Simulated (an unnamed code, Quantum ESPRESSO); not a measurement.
# Work function of Li(110), 5 layers, one monolayer of Mg on longbridge sites, part 4 of 6

How much energy does it take to lift an electron out of Li(110), 5 layers, one monolayer of Mg on longbridge sites, and how far do the settings matter?

Quantum ESPRESSO 7.5; plane-wave DFT, PBE, GBRV ultrasoft pseudopotentials; geometry and cross-check by the unnamed code with PAW datasets.

So far. Step 7 (Projections on atomic orbitals): The atomic orbitals miss 1.1 % of the occupied states; for empty states the projections can miss much more. Step 8 (Self-consistent run: open boundaries by the effective …): More iterations help only where the error still falls; otherwise the mixing, the start or the set-up has to change.

## 9. Ground state: vdW-DF-cx, GBRV ultrasoft

The geometry stays; functional or pseudopotentials change.

Level of this step: plane-wave DFT, vdW-DF-cx, GBRV ultrasoft pseudopotentials made under PBE (Quantum ESPRESSO 7.5). input_dft overrides the functional of the files.

File gbrv-vdw-df-cx.in:

```
&control
  prefix = 'gbrv-vdw-df-cx'
  outdir = './out'
  pseudo_dir = './pseudo'
  calculation = 'scf'
  tprnfor = .true.
/
&system
  ibrav = 0
  nat = 6
  ntyp = 2
  ecutwfc = 40
  ecutrho = 200
  input_dft = 'vdw-df-cx'
  occupations = 'smearing'
  smearing = 'mv'
  degauss = 0.02
  assume_isolated = 'esm'
  esm_bc = 'bc1'
/
&electrons
  conv_thr = 1e-07
  mixing_beta = 0.4
  electron_maxstep = 120
  mixing_mode = 'local-TF'
/
ATOMIC_SPECIES
  Li  6.9400  li_pbe_v1.4.uspp.F.UPF
  Mg  24.3050  mg_pbe_v1.4.uspp.F.UPF
CELL_PARAMETERS angstrom
  2.46780266630000 -1.74500000000000 0.00000000000000
  2.46780266630000 1.74500000000000 0.00000000000000
  0.00000000000000 0.00000000000000 28.87121066540000
ATOMIC_POSITIONS crystal
  Li  0.000000000000 0.000000000000 -0.210620732553
  Li  0.500000000000 0.500000000000 -0.125144487853
  Li  0.000000000000 0.000000000000 -0.039668243253
  Li  0.500000000000 0.500000000000 0.044449037204
  Li  0.000000000000 0.000000000000 0.127390919171
  Mg  0.500000000000 0.500000000000 0.210620732553
K_POINTS automatic
  8 8 1 0 0 0
```

Launch:

```
> OMP_NUM_THREADS=1 mpirun -n 2 pw.x -nk 2 -in gbrv-vdw-df-cx.in > gbrv-vdw-df-cx.out
```

The log of the run:

```text
[banner, memory and clock lines left out]
Program PWSCF v.7.5 starts
[citation notice left out]

[...]
Message from routine setup:
[...]
bravais-lattice index     =            0
     lattice parameter (alat)  =       5.7116  a.u.
     unit-cell volume          =    1678.0212 (a.u.)^3
     number of atoms/cell      =            6
     number of atomic types    =            2
     number of electrons       =        25.00
     number of Kohn-Sham states=           17
     kinetic-energy cutoff     =      40.0000  Ry
     charge density cutoff     =     200.0000  Ry
     scf convergence threshold =      1.0E-07
     mixing beta               =       0.4000
     number of iterations used =            8  local-TF  mixing
     Exchange-correlation= VDW-DF-CX
                           (   1   4  27   0   1   0   0)

     Effective Screening Medium Method
     Boundary Conditions: Vacuum-Slab-Vacuum
     total charge in unit cell        =   0.0000
     grid points for fit at edges     =        4

[...]
PseudoPot. # 1 for Li read from file:
     ./pseudo/li_pbe_v1.4.uspp.F.UPF
     Pseudo is Ultrasoft, Zval =  3.0
     Generated by new atomic code, or converted to UPF format
     Using radial grid of  751 points,  5 beta functions with:
                l(1) =   0
                l(2) =   0
                l(3) =   0
                l(4) =   1
                l(5) =   1
     Q(r) pseudized with 10 coefficients,  rinner =    1.150   1.150   1.150

     PseudoPot. # 2 for Mg read from file:
     ./pseudo/mg_pbe_v1.4.uspp.F.UPF
     Pseudo is Ultrasoft, Zval = 10.0
     Generated by new atomic code, or converted to UPF format
     Using radial grid of  821 points,  7 beta functions with:
                l(1) =   0
                l(2) =   0
                l(3) =   0
                l(4) =   1
                l(5) =   1
                l(6) =   2
                l(7) =   2
     Q(r) pseudized with  8 coefficients,  rinner =    1.200   1.200   1.200
                                                       1.200   1.200

     atomic species   valence    mass     pseudopotential
     Li                3.00     6.94000     Li( 1.00)
     Mg               10.00    24.30500     Mg( 1.00)

      4 Sym. Ops. (no inversion) found

[...]
number of k points=    21  Marzari-Vanderbilt smearing, width (Ry)=  0.0200
[...]
Dense  grid:    80083 G-vectors     FFT dimensions: (  25,  25, 250)

     Smooth grid:    57473 G-vectors     FFT dimensions: (  24,  24, 225)

     Initial potential from superposition of free atoms

     starting charge      22.4461, renormalised to      25.0000

     negative rho (up, down):  3.366E-04 0.000E+00

     %%%%%%%%%%%%%%%%%%%%%%%%%%%%%%%%%%%%%%%%%%%%%%%%%%%%%%%%%%%%%%%%%%%%%%%%
     %                                                                      %
     % You are using vdW-DF, which was implemented by the Thonhauser group. %
     % possible and the two reviews that describe the various versions:     %
     %                                                                      %
     %                                                                      %
     % If you are calculating stress with vdW-DF, please also cite:         %
     %                                                                      %
     %                                                                      %
     %%%%%%%%%%%%%%%%%%%%%%%%%%%%%%%%%%%%%%%%%%%%%%%%%%%%%%%%%%%%%%%%%%%%%%%%

     %%%%%%%%%%%%%%%%%%%%%%%%%%%%%%%%%%%%%%%%%%%%%%%%%%%%%%%%%%%%%%%%%%%%%%%%
     %                                                                      %
     %  vdW-DF NEWS:                                                        %
     %                                                                      %
     %  * vdW-DF3 is now available. DOI: 10.1021/acs.jctc.0c00471           %
     %    use with input_dft = 'vdW-DF3-opt1' or 'vdW-DF3-opt2'             %
     %                                                                      %
     %  * Unscreened and range-separated hybrid vdW-DF-cx functionals       %
     %    DOI: 10.1063/1.4986522 and 10.1088/1361-648X/ac2ad2               %
     %    use with input_dft = 'vdW-DF-cx0'    and 'vdW-DF-ahcx'            %
     %  * Unscreened and range-separated hybrid vdW-DF2-b86r functionals    %
     %    DOI: 10.1063/1.4986522 and DOI: 10.1103/PhysRevX.12.041003        %
     %    use with input_dft = 'vdW-DF2-br0' and 'vdW-DF2-ahbr'             %
     %                                                                      %
     %%%%%%%%%%%%%%%%%%%%%%%%%%%%%%%%%%%%%%%%%%%%%%%%%%%%%%%%%%%%%%%%%%%%%%%%

     Starting wfcs are   30 randomized atomic wfcs

     Self-consistent Calculation

     iteration #  1     ecut=    40.00 Ry     beta= 0.40
     Davidson diagonalization with overlap
     c_bands:  4 eigenvalues not converged
     c_bands:  5 eigenvalues not converged
     c_bands:  3 eigenvalues not converged
     c_bands:  3 eigenvalues not converged
     ethr =  1.00E-02,  avg # of iterations = 27.0

     negative rho (up, down):  3.676E-01 0.000E+00

     total energy              =    -176.70145269 Ry
     estimated scf accuracy    <     887.47523696 Ry

     iteration #  2     ecut=    40.00 Ry     beta= 0.40
[...]
c_bands:  1 eigenvalues not converged
     c_bands:  2 eigenvalues not converged
     c_bands:  1 eigenvalues not converged
     c_bands:  4 eigenvalues not converged
     c_bands:  1 eigenvalues not converged
     c_bands:  2 eigenvalues not converged
     c_bands:  1 eigenvalues not converged
[...]
negative rho (up, down):  3.623E-01 0.000E+00

[...]
total energy              =    -199.88407100 Ry
     estimated scf accuracy    <     135.82157572 Ry

     iteration #  3     ecut=    40.00 Ry     beta= 0.40
[...]
negative rho (up, down):  2.700E-01 0.000E+00

[...]
total energy              =    -199.78507757 Ry
     estimated scf accuracy    <      53.14395392 Ry

     iteration #  4     ecut=    40.00 Ry     beta= 0.40
[...]
c_bands:  1 eigenvalues not converged
[...]
negative rho (up, down):  2.445E-01 0.000E+00

[...]
total energy              =    -200.02801372 Ry
     estimated scf accuracy    <      33.24462509 Ry

     iteration #  5     ecut=    40.00 Ry     beta= 0.40
[...]
negative rho (up, down):  3.086E-01 0.000E+00

[...]
total energy              =    -195.30500428 Ry
     estimated scf accuracy    <      29.15521417 Ry

     iteration #  6     ecut=    40.00 Ry     beta= 0.40
[...]
c_bands:  5 eigenvalues not converged
     c_bands:  5 eigenvalues not converged
     c_bands:  5 eigenvalues not converged
     c_bands:  3 eigenvalues not converged
     c_bands:  4 eigenvalues not converged
     c_bands:  5 eigenvalues not converged
     c_bands:  5 eigenvalues not converged
     c_bands:  3 eigenvalues not converged
[...]
negative rho (up, down):  2.218E-01 0.000E+00

[...]
total energy              =    -198.84231609 Ry
     estimated scf accuracy    <      27.73178727 Ry

[...]
iteration # 78     ecut=    40.00 Ry     beta= 0.40
[...]
c_bands:  2 eigenvalues not converged
     c_bands:  1 eigenvalues not converged
     c_bands:  1 eigenvalues not converged
[...]
negative rho (up, down):  1.885E-05 0.000E+00

[...]
total energy              =    -197.42996511 Ry
     estimated scf accuracy    <       0.00000014 Ry

     iteration # 79     ecut=    40.00 Ry     beta= 0.40
[...]
c_bands:  2 eigenvalues not converged
     c_bands:  1 eigenvalues not converged
     c_bands:  1 eigenvalues not converged
[...]
negative rho (up, down):  1.830E-05 0.000E+00

[...]
total energy              =    -197.42996273 Ry
     estimated scf accuracy    <       0.00000044 Ry

     iteration # 80     ecut=    40.00 Ry     beta= 0.40
[...]
negative rho (up, down):  1.617E-05 0.000E+00

[...]
total energy              =    -197.42996649 Ry
     estimated scf accuracy    <       0.00000010 Ry

     iteration # 81     ecut=    40.00 Ry     beta= 0.40
[...]
negative rho (up, down):  1.709E-05 0.000E+00

[...]
End of self-consistent calculation

          k = 0.0000 0.0000 0.0000 (  7183 PWs)   bands (ev):

   -79.5902 -50.4526 -50.0222 -49.9600 -49.9506 -49.8019 -46.3666 -46.3181
   -46.3119  -8.8214  -7.0085  -6.5507  -5.8021  -4.9190  -4.0460  -3.4232
    -1.0177

          k = 0.0765 0.1083 0.0000 (  7203 PWs)   bands (ev):

   -79.5899 -50.4514 -50.0210 -49.9585 -49.9498 -49.8007 -46.3661 -46.3210
   -46.3139  -8.5410  -6.7878  -6.3286  -5.5764  -4.6847  -3.7911  -3.1421
    -0.7852

[...]
the Fermi energy is    -3.6077 ev

!    total energy              =    -197.42996460 Ry
     estimated scf accuracy    <       0.00000003 Ry
     smearing contrib. (-TS)   =       0.00007296 Ry
     internal energy E=F+TS    =    -197.43003757 Ry

     The total energy is F=E-TS. E is the sum of the following terms:
     one-electron contribution =    2265.47079756 Ry
     hartree contribution      =   -1147.04752594 Ry
     xc contribution           =     -33.45584658 Ry
     ewald contribution        =   -1282.39746260 Ry

     convergence has been achieved in  81 iterations

     Forces acting on atoms (cartesian axes, Ry/au):

     atom    1 type  1   force =     0.00000000    0.00000000    0.00179269
     atom    2 type  1   force =     0.00000000    0.00000000   -0.00162769
     atom    3 type  1   force =     0.00000000    0.00000000   -0.00164233
     atom    4 type  1   force =     0.00000000    0.00000000    0.00040038
     atom    5 type  1   force =     0.00000000    0.00000000   -0.00050227
     atom    6 type  2   force =     0.00000000    0.00000000    0.00152851

     Total force =     0.003363     Total SCF correction =     0.000331

[...]
```

Read from the output:

| Quantity | Value |
| --- | --- |
| free energy | -2686.1715 eV |
| Fermi energy | -3.608 eV |

## 10. Ground state: LDA, GBRV ultrasoft

Level of this step: plane-wave DFT, LDA, GBRV ultrasoft pseudopotentials (Quantum ESPRESSO 7.5).

gbrv-lda.in is the input of step 9 with these lines changed:

```diff
@@ -1,3 +1,3 @@
 &control
-  prefix = 'gbrv-vdw-df-cx'
+  prefix = 'gbrv-lda'
   outdir = './out'
@@ -13,3 +13,2 @@
   ecutrho = 200
-  input_dft = 'vdw-df-cx'
   occupations = 'smearing'
@@ -27,4 +26,4 @@
 ATOMIC_SPECIES
-  Li  6.9400  li_pbe_v1.4.uspp.F.UPF
-  Mg  24.3050  mg_pbe_v1.4.uspp.F.UPF
+  Li  6.9400  li_lda_v1.4.uspp.F.UPF
+  Mg  24.3050  mg_lda_v1.4.uspp.F.UPF
 CELL_PARAMETERS angstrom
```

Launch:

```
> OMP_NUM_THREADS=1 mpirun -n 2 pw.x -nk 2 -in gbrv-lda.in > gbrv-lda.out
```

The log of the run:

```text
[banner, memory and clock lines left out]
Program PWSCF v.7.5 starts
[citation notice left out]

[...]
Message from routine setup:
[...]
bravais-lattice index     =            0
     lattice parameter (alat)  =       5.7116  a.u.
     unit-cell volume          =    1678.0212 (a.u.)^3
     number of atoms/cell      =            6
     number of atomic types    =            2
     number of electrons       =        25.00
     number of Kohn-Sham states=           17
     kinetic-energy cutoff     =      40.0000  Ry
     charge density cutoff     =     200.0000  Ry
     scf convergence threshold =      1.0E-07
     mixing beta               =       0.4000
     number of iterations used =            8  local-TF  mixing
     Exchange-correlation=  SLA  PZ   NOGX NOGC
                           (   1   1   0   0   0   0   0)

     Effective Screening Medium Method
     Boundary Conditions: Vacuum-Slab-Vacuum
     total charge in unit cell        =   0.0000
     grid points for fit at edges     =        4

[...]
PseudoPot. # 1 for Li read from file:
     ./pseudo/li_lda_v1.4.uspp.F.UPF
     Pseudo is Ultrasoft, Zval =  3.0
     Generated by new atomic code, or converted to UPF format
     Using radial grid of  751 points,  5 beta functions with:
                l(1) =   0
                l(2) =   0
                l(3) =   0
                l(4) =   1
                l(5) =   1
     Q(r) pseudized with 10 coefficients,  rinner =    1.150   1.150   1.150

     PseudoPot. # 2 for Mg read from file:
     ./pseudo/mg_lda_v1.4.uspp.F.UPF
     Pseudo is Ultrasoft, Zval = 10.0
     Generated by new atomic code, or converted to UPF format
     Using radial grid of  821 points,  7 beta functions with:
                l(1) =   0
                l(2) =   0
                l(3) =   0
                l(4) =   1
                l(5) =   1
                l(6) =   2
                l(7) =   2
     Q(r) pseudized with  8 coefficients,  rinner =    1.200   1.200   1.200
                                                       1.200   1.200

     atomic species   valence    mass     pseudopotential
     Li                3.00     6.94000     Li( 1.00)
     Mg               10.00    24.30500     Mg( 1.00)

      4 Sym. Ops. (no inversion) found

[...]
number of k points=    21  Marzari-Vanderbilt smearing, width (Ry)=  0.0200
[...]
Dense  grid:    80083 G-vectors     FFT dimensions: (  25,  25, 250)

     Smooth grid:    57473 G-vectors     FFT dimensions: (  24,  24, 225)

     Initial potential from superposition of free atoms

     starting charge      22.4460, renormalised to      25.0000

     negative rho (up, down):  3.407E-04 0.000E+00
     Starting wfcs are   30 randomized atomic wfcs

     Self-consistent Calculation

     iteration #  1     ecut=    40.00 Ry     beta= 0.40
     Davidson diagonalization with overlap
     c_bands:  4 eigenvalues not converged
     c_bands:  4 eigenvalues not converged
     c_bands:  2 eigenvalues not converged
     c_bands:  1 eigenvalues not converged
     c_bands:  2 eigenvalues not converged
     c_bands:  5 eigenvalues not converged
     ethr =  1.00E-02,  avg # of iterations = 31.5

     negative rho (up, down):  3.806E-01 0.000E+00

     total energy              =    -168.65073205 Ry
     estimated scf accuracy    <     893.61121926 Ry

     iteration #  2     ecut=    40.00 Ry     beta= 0.40
[...]
c_bands:  2 eigenvalues not converged
     c_bands:  1 eigenvalues not converged
     c_bands:  2 eigenvalues not converged
[...]
negative rho (up, down):  3.457E-01 0.000E+00

[...]
total energy              =    -202.03063561 Ry
     estimated scf accuracy    <      85.36720364 Ry

     iteration #  3     ecut=    40.00 Ry     beta= 0.40
[...]
negative rho (up, down):  2.577E-01 0.000E+00

[...]
total energy              =    -195.44620829 Ry
     estimated scf accuracy    <      54.10067208 Ry

     iteration #  4     ecut=    40.00 Ry     beta= 0.40
[...]
c_bands:  1 eigenvalues not converged
     c_bands:  2 eigenvalues not converged
     c_bands:  3 eigenvalues not converged
     c_bands:  4 eigenvalues not converged
     c_bands:  4 eigenvalues not converged
     c_bands:  2 eigenvalues not converged
     c_bands:  2 eigenvalues not converged
     c_bands:  2 eigenvalues not converged
     c_bands:  4 eigenvalues not converged
     c_bands:  4 eigenvalues not converged
[...]
negative rho (up, down):  2.500E-01 0.000E+00

[...]
total energy              =    -201.09038855 Ry
     estimated scf accuracy    <      35.68193629 Ry

     iteration #  5     ecut=    40.00 Ry     beta= 0.40
[...]
negative rho (up, down):  2.062E-01 0.000E+00

[...]
total energy              =    -200.64009620 Ry
     estimated scf accuracy    <      35.93755899 Ry

     iteration #  6     ecut=    40.00 Ry     beta= 0.40
[...]
negative rho (up, down):  2.251E-01 0.000E+00

[...]
total energy              =    -201.20702129 Ry
     estimated scf accuracy    <      27.91744343 Ry

[...]
iteration # 60     ecut=    40.00 Ry     beta= 0.40
[...]
negative rho (up, down):  2.854E-05 0.000E+00

[...]
total energy              =    -196.48722073 Ry
     estimated scf accuracy    <       0.00000842 Ry

     iteration # 61     ecut=    40.00 Ry     beta= 0.40
[...]
negative rho (up, down):  4.062E-05 0.000E+00

[...]
total energy              =    -196.48722177 Ry
     estimated scf accuracy    <       0.00000548 Ry

     iteration # 62     ecut=    40.00 Ry     beta= 0.40
[...]
negative rho (up, down):  3.035E-05 0.000E+00

[...]
total energy              =    -196.48721749 Ry
     estimated scf accuracy    <       0.00000166 Ry

     iteration # 63     ecut=    40.00 Ry     beta= 0.40
[...]
negative rho (up, down):  2.021E-05 0.000E+00

[...]
End of self-consistent calculation

          k = 0.0000 0.0000 0.0000 (  7183 PWs)   bands (ev):

   -79.0763 -49.8123 -49.3752 -49.3223 -49.3122 -49.1800 -46.5295 -46.4852
   -46.4791  -8.8686  -6.9622  -6.5211  -5.7904  -4.9239  -4.0691  -3.4661
    -0.8072

          k = 0.0765 0.1083 0.0000 (  7203 PWs)   bands (ev):

   -79.0760 -49.8110 -49.3739 -49.3206 -49.3113 -49.1787 -46.5290 -46.4881
   -46.4811  -8.5887  -6.7472  -6.3045  -5.5698  -4.6935  -3.8166  -3.1865
    -0.6106

[...]
the Fermi energy is    -3.6451 ev

!    total energy              =    -196.48722518 Ry
     estimated scf accuracy    <       0.00000004 Ry
     smearing contrib. (-TS)   =      -0.00009503 Ry
     internal energy E=F+TS    =    -196.48713015 Ry

     The total energy is F=E-TS. E is the sum of the following terms:
     one-electron contribution =    2265.05950495 Ry
     hartree contribution      =   -1146.97020370 Ry
     xc contribution           =     -32.17896880 Ry
     ewald contribution        =   -1282.39746260 Ry

     convergence has been achieved in  63 iterations

     Forces acting on atoms (cartesian axes, Ry/au):

     atom    1 type  1   force =     0.00000000    0.00000000    0.00531379
     atom    2 type  1   force =     0.00000000    0.00000000   -0.00220297
     atom    3 type  1   force =     0.00000000    0.00000000   -0.00160470
     atom    4 type  1   force =     0.00000000    0.00000000    0.00028567
     atom    5 type  1   force =     0.00000000    0.00000000    0.00114610
     atom    6 type  2   force =     0.00000000    0.00000000   -0.00291311

     Total force =     0.006749     Total SCF correction =     0.000406

[...]
```

Numbers from this step:

* free energy: -2673.3449 eV
* Fermi energy: -3.645 eV
* vacuum line at the lower end of the cell, over the Fermi level: 3.380 eV
* vacuum line at the upper end of the cell, over the Fermi level: 3.911 eV

The potential energy, planar mean oscillates, so the rows of the table below give means over windows of 2.42 Å about each position, cut where the curve ends. Its maxima inside the range that stand out by 2 % of the span (Å: eV): -4.8: 1.99, -2.4: 2.00, 0.1: 1.88, 2.5: 1.87, 4.7: 1.30. Its minima: -6.1: -2.82, -3.6: -2.51, -1.1: -2.44, 1.3: -2.46, 3.7: -2.29, 6.1: -11.1.

Electrostatic potential energy of an electron; zero at the Fermi level. Table of potential energy, planar mean by z; means over each step:

| z (Å) | potential energy, planar mean (eV) |
| --- | --- |
| -13.23 | 3.38 |
| -10.81 | 3.38 |
| -8.39 | 2.95 |
| -5.97 | -0.391 |
| -3.55 | -0.122 |
| -1.13 | -0.0946 |
| 1.29 | -0.123 |
| 3.71 | -0.130 |
| 6.13 | -4.16 |
| 8.55 | 3.46 |
| 10.97 | 3.91 |
| 13.39 | 3.91 |

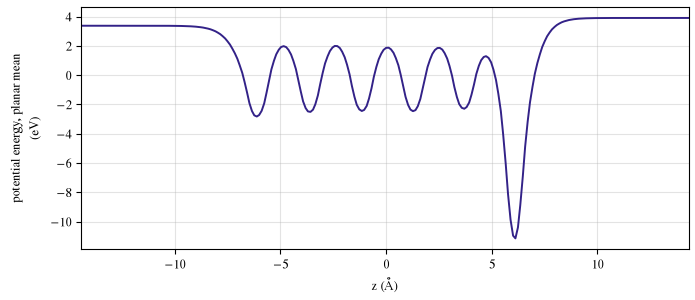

Potential energy, planar mean against z.

The vacuum levels are read from the outermost 0.7 Å of the cell on either side.

[end of part 4 of 6]

[Logs are printed without paths, hosts, clocks, repeated set-up lines and the standing remarks that a program may print on its own settings, such as how far it seeks lower states.]

[Hosts, paths, dates, database ids (printed as entryN), source tags and the programs' standing remarks are cut or masked in the printed files.]

[Maps of the electrostatic potential energy from the unnamed code leave out the sawtooth potential of an applied field or a dipole correction, so their vacuum need not be flat; planar profiles and work functions include it.]
